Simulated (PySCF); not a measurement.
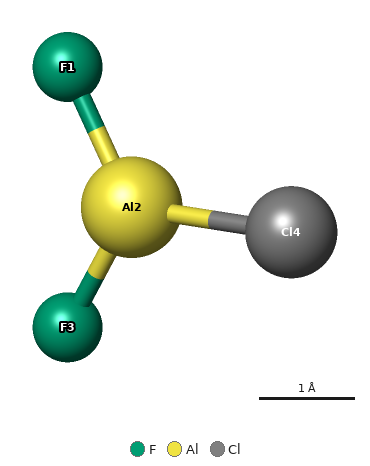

*The structure as given in the input (ball-and-stick view, seen at an oblique angle; atoms are numbered from 1 in the order of the input). Sticks mark near contacts.*

Bond lengths as drawn: Al–Cl 2.06 Å and Al–F 1.63 Å.

Single-point calculation of AlClF2

System: AlClF2, multiplicity 3, SMILES [F][Al]([F])[Cl].
Method: BHLYP/def2-SVPD, UKS (PySCF 2.14.0).

The geometry is that of the parent species in another charge or spin state. The geometry comes from this level: PBE0-D4/def2-TZVP.

**The program's output**
```
PySCF version 2.14.0

[INPUT] num. atoms = 4
[INPUT] num. electrons = 48
[INPUT] charge = 0
[INPUT] spin (= nelec alpha-beta = 2S) = 2
[INPUT] symmetry False subgroup None
[INPUT] Mole.unit = angstrom
[INPUT] Symbol           X                Y                Z      unit          X                Y                Z       unit  Magmom
[INPUT]  1 F      0.997200000000   0.721760000000   1.149640000000 AA    1.884434891416   1.363928727666   2.172504741845 Bohr   0.0
[INPUT]  2 Al     0.069280000000  -0.050750000000   0.053570000000 AA    0.130920225910  -0.095903600822   0.101232628493 Bohr   0.0
[INPUT]  3 F      0.273490000000  -1.653820000000  -0.164660000000 AA    0.516821197807  -3.125266859328  -0.311162303671 Bohr   0.0
[INPUT]  4 Cl    -1.339980000000   0.982810000000  -1.038560000000 AA   -2.532195212395   1.857241732484  -1.962593963928 Bohr   0.0

nuclear repulsion = 198.347935264366
number of shells = 39
number of NR pGTOs = 153
number of NR cGTOs = 97
basis = def2-svpd
ecp = {}

******** <class 'pyscf.dft.uks.UKS'> ********
method = UKS
initial guess = minao
damping factor = 0
level_shift factor = 0
DIIS = <class 'pyscf.scf.diis.CDIIS'>
diis_start_cycle = 1
diis_space = 8
diis_damp = 0
SCF conv_tol = 1e-10
SCF conv_tol_grad = None
SCF max_cycles = 50
direct_scf = True
direct_scf_tol = 1e-13
number electrons alpha = 25  beta = 23
XC library pyscf.dft.libxc version 7.0.0
    S. Lehtola, C. Steigemann, M. J.T. Oliveira, and M. A.L. Marques.,  SoftwareX 7, 1–5 (2018)
XC functionals = bhandhlyp
    Defined through Gaussian implementation.
radial grids:
    Treutler-Ahlrichs [JCP 102, 346 (1995); DOI:10.1063/1.469408] (M4) radial grids

becke partition: Becke, JCP 88, 2547 (1988); DOI:10.1063/1.454033
pruning grids: <function nwchem_prune>
grids dens level: 5
symmetrized grids: False
atomic radii adjust function: <function treutler_atomic_radii_adjust>
small_rho_cutoff = 0
Set gradient conv threshold to 1e-05
tot grids = 173856
init E= -902.124468959665
  alpha nocc = 25  HOMO = -0.0918482787592767  LUMO = -0.00880884741230403
  beta  nocc = 23  HOMO = -0.433761812749943  LUMO = -0.43154956566528

WARN: HOMO -0.0918482787592767 >= LUMO -0.43154956566528

cycle= 1 E= -901.696174291493  delta_E= 0.428  |g|= 0.576  |ddm|= 1.98
  alpha nocc = 25  HOMO = -0.155076304833935  LUMO = -0.00624045285751418
  beta  nocc = 23  HOMO = -0.334854277576557  LUMO = -0.321205501380672

WARN: HOMO -0.155076304833935 >= LUMO -0.321205501380672

cycle= 2 E= -901.1937255954  delta_E= 0.502  |g|=  1.2  |ddm|= 1.57
  alpha nocc = 25  HOMO = -0.162862168575097  LUMO = 0.00604971818549904
  beta  nocc = 23  HOMO = -0.462848409749996  LUMO = -0.342271473898295

WARN: HOMO -0.162862168575097 >= LUMO -0.342271473898295

cycle= 3 E= -901.831220201021  delta_E= -0.637  |g|= 0.137  |ddm|= 1.16
  alpha nocc = 25  HOMO = -0.155064752651281  LUMO = 0.0188209969005619
  beta  nocc = 23  HOMO = -0.468768684372202  LUMO = -0.334631320597582

WARN: HOMO -0.155064752651281 >= LUMO -0.334631320597582

cycle= 4 E= -901.842535174817  delta_E= -0.0113  |g|= 0.0496  |ddm|= 0.309
  alpha nocc = 25  HOMO = -0.158399145057336  LUMO = 0.0179740837701785
  beta  nocc = 23  HOMO = -0.480247791160112  LUMO = -0.31246591665936

WARN: HOMO -0.158399145057336 >= LUMO -0.31246591665936

cycle= 5 E= -901.844061819542  delta_E= -0.00153  |g|= 0.0132  |ddm|= 0.138
  alpha nocc = 25  HOMO = -0.158870214080709  LUMO = 0.0177621813415589
  beta  nocc = 23  HOMO = -0.485379145503711  LUMO = -0.309149546137002

WARN: HOMO -0.158870214080709 >= LUMO -0.309149546137002

cycle= 6 E= -901.844352730307  delta_E= -0.000291  |g|= 0.00583  |ddm|= 0.0785
  alpha nocc = 25  HOMO = -0.158663998151255  LUMO = 0.0178681189614136
  beta  nocc = 23  HOMO = -0.486510455112342  LUMO = -0.308042422792249

WARN: HOMO -0.158663998151255 >= LUMO -0.308042422792249

cycle= 7 E= -901.844419468855  delta_E= -6.67e-05  |g|= 0.00241  |ddm|= 0.0377
  alpha nocc = 25  HOMO = -0.15877155084506  LUMO = 0.0176711032494152
  beta  nocc = 23  HOMO = -0.487122173905731  LUMO = -0.308152136377803

WARN: HOMO -0.15877155084506 >= LUMO -0.308152136377803

cycle= 8 E= -901.844429292992  delta_E= -9.82e-06  |g|= 0.000688  |ddm|= 0.013
  alpha nocc = 25  HOMO = -0.158752437681473  LUMO = 0.0176304200427642
  beta  nocc = 23  HOMO = -0.487340018850713  LUMO = -0.308056986925372

WARN: HOMO -0.158752437681473 >= LUMO -0.308056986925372

cycle= 9 E= -901.844430021553  delta_E= -7.29e-07  |g|= 0.000134  |ddm|= 0.00335
  alpha nocc = 25  HOMO = -0.158762649563622  LUMO = 0.0176170704931646
  beta  nocc = 23  HOMO = -0.487378827752677  LUMO = -0.308067745874422

WARN: HOMO -0.158762649563622 >= LUMO -0.308067745874422

cycle= 10 E= -901.844430035217  delta_E= -1.37e-08  |g|= 8.93e-05  |ddm|= 0.00031
  alpha nocc = 25  HOMO = -0.158761793749129  LUMO = 0.0176167350908418
  beta  nocc = 23  HOMO = -0.487381920115208  LUMO = -0.308068355301965

WARN: HOMO -0.158761793749129 >= LUMO -0.308068355301965

cycle= 11 E= -901.844430039072  delta_E= -3.85e-09  |g|= 2.31e-05  |ddm|= 0.000114
  alpha nocc = 25  HOMO = -0.158759552168271  LUMO = 0.0176196068721381
  beta  nocc = 23  HOMO = -0.48737750185031  LUMO = -0.308063550599643

WARN: HOMO -0.158759552168271 >= LUMO -0.308063550599643

cycle= 12 E= -901.844430039457  delta_E= -3.85e-10  |g|= 7.04e-06  |ddm|= 4.22e-05
  alpha nocc = 25  HOMO = -0.158760228167835  LUMO = 0.0176189426373581
  beta  nocc = 23  HOMO = -0.487377521972653  LUMO = -0.30806597438331

WARN: HOMO -0.158760228167835 >= LUMO -0.30806597438331

cycle= 13 E= -901.844430039517  delta_E= -6e-11  |g|= 2.24e-06  |ddm|= 2.79e-05
  alpha nocc = 25  HOMO = -0.158760165805603  LUMO = 0.0176191048820638
  beta  nocc = 23  HOMO = -0.487377703757624  LUMO = -0.308065357021343
```

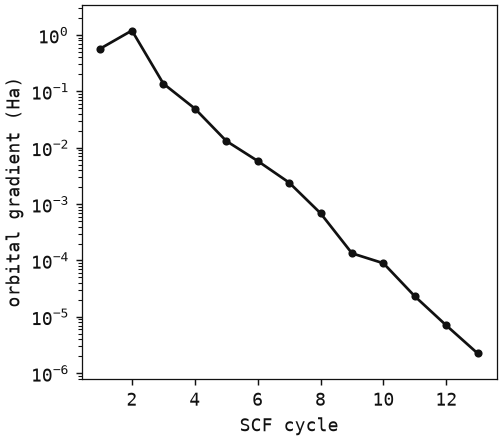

*Convergence of the self-consistent field: orbital gradient against the SCF cycle.*

The residual comes down, with one marked jump up, by a factor of about 2, at step 2.

```
WARN: HOMO -0.158760165805603 >= LUMO -0.308065357021343

Extra cycle  E= -901.84443003952  delta_E= -3.64e-12  |g|= 1.6e-06  |ddm|= 6.68e-06
converged SCF energy = -901.84443003952  <S^2> = 2.004712  2S+1 = 3.0031397
E(BHLYP) = -901.844430040
```

This output came from the following input.

**The input (job.py)**
```python
from pyscf import gto, dft

system = gto.Mole()
system.atom = [
    ('F', (0.997200, 0.721760, 1.149640)),
    ('Al', (0.069280, -0.050750, 0.053570)),
    ('F', (0.273490, -1.653820, -0.164660)),
    ('Cl', (-1.339980, 0.982810, -1.038560)),
]
system.spin = 2
system.max_memory = 1860
system.charge = 0
system.verbose = 4
system.basis = 'def2-svpd'
system.build()

mf = dft.UKS(system, xc='bhandhlyp')
mf.grids.level = 5
mf.conv_tol = 1e-10
mf.kernel()
if not mf.converged:
    mf = mf.newton().run(mf.mo_coeff, mf.mo_occ)

e_final = mf.e_tot
print('E(%s) = %.9f' % ('BHLYP', e_final))
```

Command:
```bash
OMP_NUM_THREADS=1 python job.py
```

**Key numbers**

| quantity | value |
| --- | --- |
| outcome | converged |
| total energy | −901.844430 hartree |
| basis functions | 97 |
| ⟨S²⟩ | 2.005 |
| dipole moment | 5.27 D |
| hardware | 1 thread of Arm Neoverse V2, 24 GiB of memory available, shared host |
| wall time | 27 s |
| peak memory | 0.5 GiB |

**Notes**

Also noted for this run: the logged alpha LUMO, the gap or both are in doubt.
